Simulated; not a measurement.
Run report: LaZn$_{2}$, single-point calculation

The run: single-point calculation of LaZn$_{2}$ (Imma, 24 atoms in the cell). Method and program: DFT PBE, scalar-relativistic, plane waves, PAW, no spin polarisation.

The structure derives from an entry of the Crystallography Open Database. It belongs to a series of runs on one base structure; here: the perfect crystal in a cell of 24 atoms.

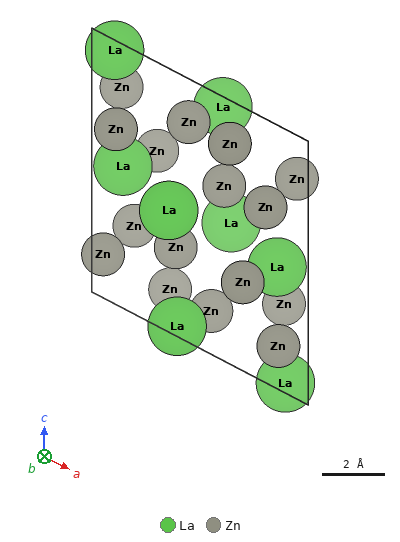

**Figure 1.** The structure as given in the input (spheres-only view of the cell of the calculation, along the b axis). An atom can appear more than once, as a periodic image.

## The input
```yaml
crystal:
  lattice:
    - [4.69057727, -7.5707899836, 0.0]
    - [4.69057727, 7.5707899836, 0.0]
    - [-4.69057727, 0.0, 7.6283995784]
  atoms:
    - { symbol: La, position: [0.1443615951, 0.3943615951, 0.5387231903] }
    - { symbol: La, position: [0.8943615951, 0.6443615951, 0.0387231903] }
    - { symbol: La, position: [0.6443615951, 0.8943615951, 0.5387231903] }
    - { symbol: La, position: [0.3943615951, 0.1443615951, 0.0387231903] }
    - { symbol: La, position: [0.1056384049, 0.3556384049, 0.9612768097] }
    - { symbol: La, position: [0.8556384049, 0.6056384049, 0.4612768097] }
    - { symbol: La, position: [0.6056384049, 0.8556384049, 0.9612768097] }
    - { symbol: La, position: [0.3556384049, 0.1056384049, 0.4612768097] }
    - { symbol: Zn, position: [0.0525002217, 0.1120902454, 0.164590467] }
    - { symbol: Zn, position: [0.8025002217, 0.3620902454, 0.664590467] }
    - { symbol: Zn, position: [0.5525002217, 0.6120902454, 0.164590467] }
    - { symbol: Zn, position: [0.3025002217, 0.8620902454, 0.664590467] }
    - { symbol: Zn, position: [0.8620902454, 0.3025002217, 0.164590467] }
    - { symbol: Zn, position: [0.6120902454, 0.5525002217, 0.664590467] }
    - { symbol: Zn, position: [0.3620902454, 0.8025002217, 0.164590467] }
    - { symbol: Zn, position: [0.1120902454, 0.0525002217, 0.664590467] }
    - { symbol: Zn, position: [0.1974997783, 0.6379097546, 0.335409533] }
    - { symbol: Zn, position: [0.9474997783, 0.8879097546, 0.835409533] }
    - { symbol: Zn, position: [0.6974997783, 0.1379097546, 0.335409533] }
    - { symbol: Zn, position: [0.4474997783, 0.3879097546, 0.835409533] }
    - { symbol: Zn, position: [0.3879097546, 0.4474997783, 0.335409533] }
    - { symbol: Zn, position: [0.1379097546, 0.6974997783, 0.835409533] }
    - { symbol: Zn, position: [0.8879097546, 0.9474997783, 0.335409533] }
    - { symbol: Zn, position: [0.6379097546, 0.1974997783, 0.835409533] }
basis:
  ecutwfc: 420
  xc_grid: 2
kpoints:
  mp_grid: { grid: [3, 3, 3], shift: [0.0, 0.0, 0.0] }
hamiltonian:
  xc: pbe
scf:
  occupations: { method: gaussian, width: 0.05 }
output:
  forces: true
  stress: true
  eigenvalues: true
```

Hardware: 8 threads of AMD EPYC (Zen 3), 32 GiB of memory available, shared host.

Launch command:
```bash
dft run input.yaml --threads 8 --pin off --max-ram 14336MiB --backend cpu --events-out ev --progress --plain --runs-dir out
```

## The program's output
```
Engine: dft, x86_64-unknown-linux-gnu
Pseudopotentials: kind: paw
Pseudopotential: La, paw, valence charge 11, recommended cutoff 420 eV (normal), La.paw
Pseudopotential: Zn, paw, valence charge 12, recommended cutoff 420 eV (normal), Zn.paw
Functional definition: PBE
  parameter kappa = 0.804
  parameter beta = 0.06672455060314922
  exchange = pbe_x(kappa = kappa, mu = beta*pi^2/3)
  correlation = pbe_c(beta = beta)
Crystal: 24 atoms, lattice volume = 541.790 Å³
Basis set: ecut = 420 eV, 10551 PW (Γ), exchange–correlation on 120×120×120 points (8 copies of the dense FFT grid, shifted against one another)
Bands: 168, of which v1, the nominal top of the filled ones, is band 140 counted from 1 (139 counted from 0)
Symmetry: 32 space group operations
Space group: Imma (ITA 74), of the structure as read, at distance tolerance 8.2e-5 Å
k-points: 8 of 27
Non-local potential: La, projectors of the file, l = 0: 3, l = 1: 2, l = 2: 2, l = 3: 3
Non-local potential: Zn, projectors of the file, l = 0: 2, l = 1: 2, l = 2: 3, l = 3: 1
PAW form: soft (Blöchl's): semilocal exchange-correlation on the pseudo side does not see the compensation charge
PAW one-centre angular grid: La, 590 points (default); XC on 64 Gauss nodes
PAW one-centre angular grid: Zn, 590 points (default); XC on 64 Gauss nodes
Initial density: superposition of atomic densities (neutral atoms: chi_scale 0, normalization atom), corrected by the library's trained network
Initial wavefunctions: pseudopotential atomic-orbital guess
Functional: x = pbe(κ = 0.804, μ = 0.2195149727645171), c = pbe(β = 0.06672455060314922)
SCF iter   1: F=—  HF=-103114.166209 eV  |F-HF|=—  |Δ(HF+E_count)|=         —  Δρ=2.43e-3  dr2=6.60e-2  ethr=1.77e-3  ⟨swp⟩=12.4  Hψ=8367  notcnv=0
preconditioner: auto → Kerker (q_TF=auto, 2.444 Å⁻¹)  [metal: Δε(μ)=0.012 eV  Ē_g=8.985 eV  σ=0.050 eV  W_gap=0.13  n_scr=138 (ndim 8)  ℏωp=25.9 eV  f_vac=0.000  D(μ)=20.48/eV (n_scr^D=162)]
SCF iter   2: F=—  HF=-103114.160689 eV  |F-HF|=—  |Δ(HF+E_count)|=   5.52e-3  Δρ=1.58e-3  dr2=2.84e-2  ethr=2.36e-5  ⟨swp⟩=2.1  Hψ=2332  notcnv=0  defer=40
SCF iter   3: F=—  HF=-103114.158876 eV  |F-HF|=—  |Δ(HF+E_count)|=   1.81e-3  Δρ=1.14e-3  dr2=5.52e-3  ethr=1.01e-5  ⟨swp⟩=2.1  Hψ=2208  notcnv=0  defer=40
SCF iter   4: F=—  HF=-103114.156384 eV  |F-HF|=—  |Δ(HF+E_count)|=   2.49e-3  Δρ=3.14e-4  dr2=4.16e-4  ethr=1.97e-6  ⟨swp⟩=2.0  Hψ=2127  notcnv=0  defer=40
SCF iter   5: F=—  HF=-103114.156402 eV  |F-HF|=—  |Δ(HF+E_count)|=   1.82e-5  Δρ=9.61e-5  dr2=5.24e-5  ethr=1.49e-7  ⟨swp⟩=2.0  Hψ=2160  notcnv=0  defer=40
SCF iter   6: F=—  HF=-103114.156680 eV  |F-HF|=—  |Δ(HF+E_count)|=   2.78e-4  Δρ=2.95e-5  dr2=4.43e-6  ethr=1.87e-8  ⟨swp⟩=2.0  Hψ=2278  notcnv=0  defer=45
SCF iter   7: F=—  HF=-103114.156682 eV  |F-HF|=—  |Δ(HF+E_count)|=   1.69e-6  Δρ=6.90e-6  dr2=3.16e-7  ethr=1.58e-9  ⟨swp⟩=2.0  Hψ=2309  notcnv=0  defer=50
SCF iter   8: F=-103114.156682 eV  HF=-103114.156682 eV  |F-HF|=4.00e-9  |Δ(HF+E_count)|=   1.53e-8  Δρ=1.56e-6  dr2=1.82e-8  ethr=3.57e-11  ⟨swp⟩=17.0  Hψ=6930  notcnv=0
SCF 1 converged in 8 iterations: F = -103114.156682 eV  dr2 = 1.82e-8
  greatest PAW one-centre occupation: 0.980 electrons in one spin orbital (limit 2), on the Zn atom at site 11 (counted from 0), in its partial waves of l = 2
```

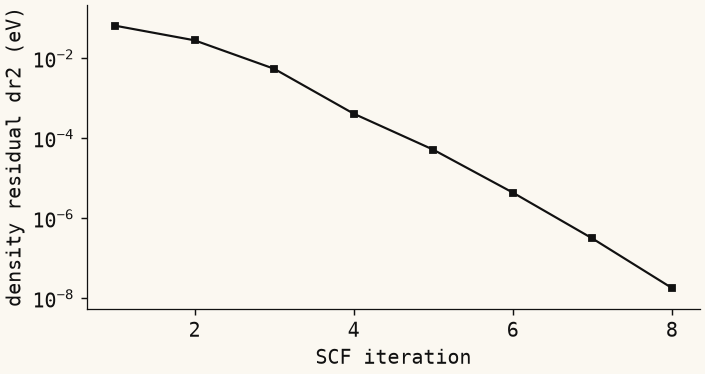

**Figure 2.** Convergence of the self-consistent field: density residual dr2 against the SCF iteration. The residual falls at every step.

```
SCF converged after 8 iterations
Free energy (F): -103114.156682 eV
Harris-Foulkes:  -103114.156682 eV  (|F-HF|=4.00e-9)
Internal energy: -103114.129798 eV  (E = F + TS)
E sigma→0 (E₀):  -103114.143240 eV
Entropy (-TS):   -0.026884 eV (-1.120 meV/atom)
Fermi energy:    10.729805 eV
--- Per-component energies (eV) ---
  E_band       = 433.787219
  E_kinetic    = 3632.635124
  E_local      = -30973.632398  (includes V_loc(G=0)·N_el)
  E_nonlocal   = 10501.362941
  E_hartree    = 13013.920257
  E_xc         = -3321.685156
  E_vxc        = -2025.889485  (∫ρ·V_xc dr)
  E_paw        = -72499.545210  (= ΣΔE_a)
  E_vpaw       = -6728.522177  (= ΣTr[D̂ρ^β])
  E_aug_tail   = -0.005826  (compensation charges beyond the density's cutoff)
  E_ewald      = -23467.179530
  E_smearing   = -0.026884  (= −TS)
  E_closure    = -0.000000  (closes the sum)
  Σ components = -103114.156682   (vs F -103114.156682, Δ=0.00e0)
--- Forces (eV/Å), atoms counted from 1 ---
  atom   1  La    -0.00000000     0.00000000     0.01229394
  atom   2  La    -0.00000000    -0.00000000     0.01229394
  atom   3  La    -0.00000000     0.00000000     0.01229394
  atom   4  La    -0.00000000     0.00000000     0.01229394
  atom   5  La     0.00000000     0.00000000    -0.01229394
  atom   6  La     0.00000000     0.00000000    -0.01229394
  atom   7  La     0.00000000     0.00000000    -0.01229394
  atom   8  La     0.00000000     0.00000000    -0.01229394
  atom   9  Zn     0.00000000    -0.01169254    -0.01632101
  atom  10  Zn     0.00000000    -0.01169254    -0.01632101
  atom  11  Zn     0.00000000    -0.01169254    -0.01632101
  atom  12  Zn     0.00000000    -0.01169254    -0.01632101
  atom  13  Zn     0.00000000     0.01169254    -0.01632101
  atom  14  Zn     0.00000000     0.01169254    -0.01632101
  atom  15  Zn     0.00000000     0.01169254    -0.01632101
  atom  16  Zn     0.00000000     0.01169254    -0.01632101
  atom  17  Zn    -0.00000000     0.01169254     0.01632101
  atom  18  Zn    -0.00000000     0.01169254     0.01632101
  atom  19  Zn    -0.00000000     0.01169254     0.01632101
  atom  20  Zn    -0.00000000     0.01169254     0.01632101
  atom  21  Zn    -0.00000000    -0.01169254     0.01632101
  atom  22  Zn    -0.00000000    -0.01169254     0.01632101
  atom  23  Zn    -0.00000000    -0.01169254     0.01632101
  atom  24  Zn    -0.00000000    -0.01169254     0.01632101
  max |Σ_I F_I| component: 8.67e-18 eV/Å
--- Stress (GPa, compression-positive) ---
        0.471883      -0.000000       0.000000
       -0.000000      -0.042925      -0.000000
        0.000000      -0.000000       0.041658
  P = ⅓ Tr σ = 0.1569 GPa (1.569 kbar)
--- Band table (eV; the first three rows and the last of 8) ---
  k-point 0: bands = ["-22.0199", "-21.9845", "-21.9719", "-21.9719", "-21.9719", "-21.9719", "-21.9668", "-21.9332", "-6.1224", "-6.0420", "-6.0174", "-5.9475", "-5.9475", "-5.9475", "-5.9475", "-5.9316", "-5.7724", "-5.7427", "-5.7427", "-5.7427", "-5.7427", "-5.6915", "-5.6740", "-5.6400", "-5.6376", "-5.6376", "-5.6376", "-5.6376", "-5.6139", "-5.5579", "-5.4429", "-5.3874", "3.3237", "3.4392", "3.4392", "3.4392", "3.4392", "3.4416", "3.4742", "3.4939", "3.4975", "3.4975", "3.4975", "3.4975", "3.5006", "3.5527", "3.5570", "3.5570", "3.5570", "3.5570", "3.5608", "3.5637", "3.5715", "3.5846", "3.5880", "3.5889", "3.5957", "3.6037", "3.6037", "3.6037", "3.6037", "3.6300", "3.6322", "3.6655", "3.6687", "3.6706", "3.6887", "3.7402", "3.7447", "3.7448", "3.7448", "3.7448", "3.7448", "3.7750", "3.7973", "3.7973", "3.7973", "3.7973", "3.8068", "3.8161", "3.8258", "3.8585", "3.8763", "3.8775", "3.9037", "3.9037", "3.9037", "3.9037", "3.9213", "3.9248", "3.9281", "3.9439", "3.9671", "3.9908", "3.9908", "3.9908", "3.9908", "3.9929", "4.0148", "4.0623", "4.0945", "4.0950", "4.1145", "4.1174", "4.1174", "4.1174", "4.1174", "4.1193", "4.1295", "4.1295", "4.1295", "4.1295", "4.1545", "5.7145", "5.9740", "5.9740", "5.9740", "5.9740", "6.2357", "6.2777", "6.3904", "7.1675", "7.1675", "7.1675", "7.1675", "8.3766", "8.5161", "9.1613", "9.4623", "9.6984", "9.8455", "10.1608", "10.1608", "10.1608", "10.1608", "10.2586", "10.2721", "10.4534", "10.7280", "10.7280", "10.7280", "10.7280", "11.3746", "11.5643", "11.5948", "11.6263", "11.6263", "11.6263", "11.6263", "11.6929", "11.8061", "11.9936", "12.0498", "12.0794", "12.1251", "12.2473", "12.2473", "12.2473", "12.2473", "12.3196", "12.4770", "12.4798", "12.4874", "12.4987", "12.5045", "12.5429", "12.5429", "12.5429"]
  k-point 1: bands = ["-22.0135", "-21.9977", "-21.9719", "-21.9719", "-21.9719", "-21.9719", "-21.9541", "-21.9392", "-6.0971", "-6.0448", "-5.9823", "-5.9179", "-5.9179", "-5.9179", "-5.9179", "-5.9121", "-5.7558", "-5.7558", "-5.7558", "-5.7558", "-5.7540", "-5.7148", "-5.7118", "-5.6666", "-5.6566", "-5.6566", "-5.6566", "-5.6566", "-5.6168", "-5.5770", "-5.4281", "-5.4004", "3.4220", "3.4220", "3.4220", "3.4220", "3.4243", "3.4576", "3.4801", "3.4917", "3.5027", "3.5175", "3.5175", "3.5175", "3.5175", "3.5238", "3.5262", "3.5523", "3.5523", "3.5523", "3.5523", "3.5640", "3.5704", "3.5762", "3.6023", "3.6094", "3.6094", "3.6094", "3.6094", "3.6128", "3.6133", "3.6227", "3.6315", "3.6425", "3.7056", "3.7076", "3.7267", "3.7497", "3.7608", "3.7608", "3.7608", "3.7608", "3.7639", "3.7764", "3.7874", "3.7874", "3.7874", "3.7874", "3.8042", "3.8365", "3.8380", "3.8788", "3.8910", "3.9049", "3.9049", "3.9049", "3.9049", "3.9069", "3.9107", "3.9202", "3.9241", "3.9550", "3.9951", "4.0010", "4.0010", "4.0010", "4.0010", "4.0387", "4.0491", "4.0509", "4.0509", "4.0509", "4.0509", "4.0554", "4.0746", "4.0764", "4.0844", "4.1184", "4.1463", "4.1841", "4.1841", "4.1841", "4.1841", "4.8944", "5.8647", "5.8647", "5.8647", "5.8647", "6.2568", "6.3247", "7.0623", "7.4960", "7.4960", "7.4960", "7.4960", "8.4018", "8.7309", "9.1716", "9.4511", "9.7738", "9.8229", "9.8229", "9.8229", "9.8229", "9.9585", "10.1982", "10.4065", "10.5842", "10.6169", "10.6945", "10.7395", "10.7395", "10.7395", "10.7395", "11.1605", "11.2982", "11.2982", "11.2982", "11.2982", "11.3334", "11.9360", "12.1269", "12.1309", "12.1972", "12.2142", "12.2588", "12.3810", "12.3810", "12.3810", "12.3810", "12.3908", "12.4004", "12.4415", "12.5205", "12.5205", "12.5205", "12.5205", "12.5398"]
  k-point 2: bands = ["-22.0115", "-21.9915", "-21.9864", "-21.9837", "-21.9632", "-21.9621", "-21.9546", "-21.9392", "-6.0729", "-5.9897", "-5.9877", "-5.9807", "-5.9425", "-5.9211", "-5.9084", "-5.8924", "-5.8739", "-5.8583", "-5.8076", "-5.7726", "-5.6791", "-5.6775", "-5.6618", "-5.6495", "-5.6450", "-5.6404", "-5.6385", "-5.5910", "-5.5699", "-5.5490", "-5.4792", "-5.4332", "3.4180", "3.4230", "3.4350", "3.4433", "3.4485", "3.4520", "3.4658", "3.4838", "3.5034", "3.5040", "3.5077", "3.5137", "3.5138", "3.5198", "3.5233", "3.5340", "3.5427", "3.5662", "3.5717", "3.5774", "3.5774", "3.5777", "3.5820", "3.5922", "3.5924", "3.5942", "3.6019", "3.6030", "3.6183", "3.6210", "3.6316", "3.6741", "3.7075", "3.7113", "3.7171", "3.7207", "3.7292", "3.7476", "3.7587", "3.7588", "3.7828", "3.7908", "3.8014", "3.8023", "3.8041", "3.8138", "3.8173", "3.8435", "3.8474", "3.8665", "3.8825", "3.8848", "3.9045", "3.9048", "3.9257", "3.9291", "3.9354", "3.9425", "3.9452", "3.9518", "3.9537", "3.9750", "3.9852", "3.9992", "4.0025", "4.0073", "4.0355", "4.0581", "4.0595", "4.0626", "4.0785", "4.0856", "4.1097", "4.1131", "4.1144", "4.1320", "4.1408", "4.1438", "4.1552", "4.1614", "4.1787", "5.0643", "5.4515", "5.4930", "6.1323", "6.1730", "6.2508", "6.4214", "6.9017", "6.9782", "7.3201", "7.7212", "7.9250", "8.2902", "8.7408", "8.7468", "9.4793", "9.5814", "9.6761", "9.8119", "9.9809", "10.2095", "10.2185", "10.3306", "10.3361", "10.3681", "10.4483", "10.5708", "10.7656", "10.8901", "10.9227", "11.2630", "11.2961", "11.3267", "11.3742", "11.4128", "11.5798", "11.7105", "11.8368", "12.0126", "12.1340", "12.2142", "12.2229", "12.2874", "12.3312", "12.3885", "12.3994", "12.4019", "12.4144", "12.4366", "12.4465", "12.4640", "12.4819", "12.5067", "12.5347", "12.5378"]
  k-point 7: bands = ["-22.0017", "-21.9941", "-21.9941", "-21.9899", "-21.9623", "-21.9510", "-21.9495", "-21.9495", "-6.0098", "-6.0098", "-5.9993", "-5.9401", "-5.9401", "-5.9343", "-5.9086", "-5.9065", "-5.8836", "-5.8836", "-5.7381", "-5.7161", "-5.7011", "-5.7011", "-5.6995", "-5.6969", "-5.6575", "-5.6575", "-5.6158", "-5.5935", "-5.5880", "-5.5483", "-5.4503", "-5.4503", "3.3997", "3.3997", "3.4418", "3.4418", "3.4554", "3.4687", "3.4862", "3.4936", "3.4973", "3.5021", "3.5021", "3.5184", "3.5204", "3.5259", "3.5259", "3.5375", "3.5451", "3.5451", "3.5591", "3.5591", "3.5788", "3.5844", "3.5911", "3.5925", "3.5925", "3.6104", "3.6157", "3.6205", "3.6411", "3.6449", "3.6449", "3.6660", "3.6984", "3.6984", "3.7081", "3.7085", "3.7391", "3.7477", "3.7477", "3.7477", "3.7512", "3.7629", "3.8139", "3.8184", "3.8184", "3.8297", "3.8361", "3.8361", "3.8684", "3.8718", "3.8718", "3.9042", "3.9045", "3.9048", "3.9097", "3.9097", "3.9152", "3.9244", "3.9320", "3.9342", "3.9570", "3.9570", "4.0115", "4.0291", "4.0291", "4.0319", "4.0465", "4.0501", "4.0606", "4.0606", "4.0679", "4.0740", "4.0944", "4.0944", "4.1071", "4.1192", "4.1549", "4.1549", "4.2027", "4.2027", "4.3480", "4.9492", "5.6112", "5.6112", "5.6357", "5.9701", "6.2065", "6.2065", "6.8814", "6.8814", "7.6689", "7.9214", "7.9214", "8.2287", "9.0293", "9.2510", "9.4376", "9.4376", "9.7390", "9.9749", "10.0259", "10.0259", "10.0417", "10.0527", "10.4255", "10.6212", "10.6212", "10.8037", "10.8489", "10.9198", "10.9198", "10.9758", "11.1223", "11.2956", "11.3621", "11.3621", "11.7599", "11.7653", "11.7813", "11.7813", "11.8508", "12.1008", "12.2778", "12.2889", "12.3581", "12.3581", "12.3971", "12.3995", "12.4081", "12.4081", "12.4127", "12.4723", "12.4986", "12.5020", "12.5392", "12.5392"]
```

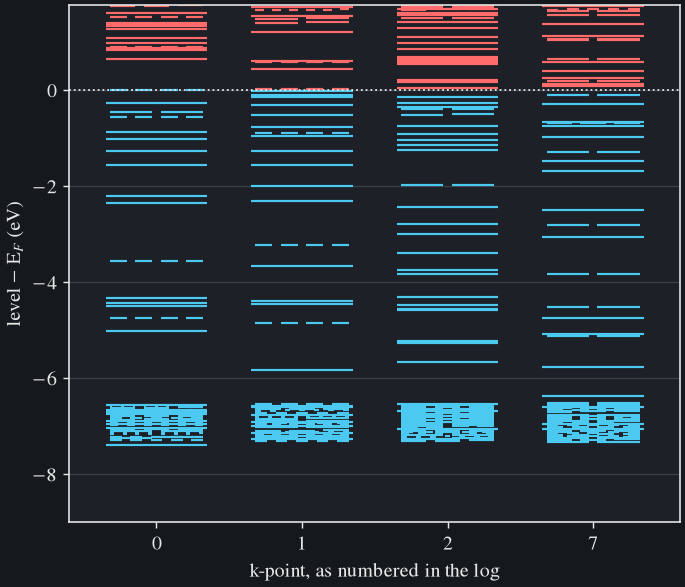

**Figure 3.** Kohn–Sham levels near the Fermi level (dotted) at the few k-points that the log prints; levels within 0.02 eV of each other stand side by side. The system is metallic on the full mesh.

## Results in brief

```tsv
quantity	value
outcome	converged
space group (tolerance 0.01 Å)	Imma (74)
electrons treated	280
free energy	−103114.1567 eV
Fermi energy	10.730 eV
gap on the k-point mesh	none (metallic)
pressure	0.16 GPa
largest force (length of the vector)	0.020 eV/Å
wall time	7 s (CPU time 51 s)
peak memory	3.7 GiB
```
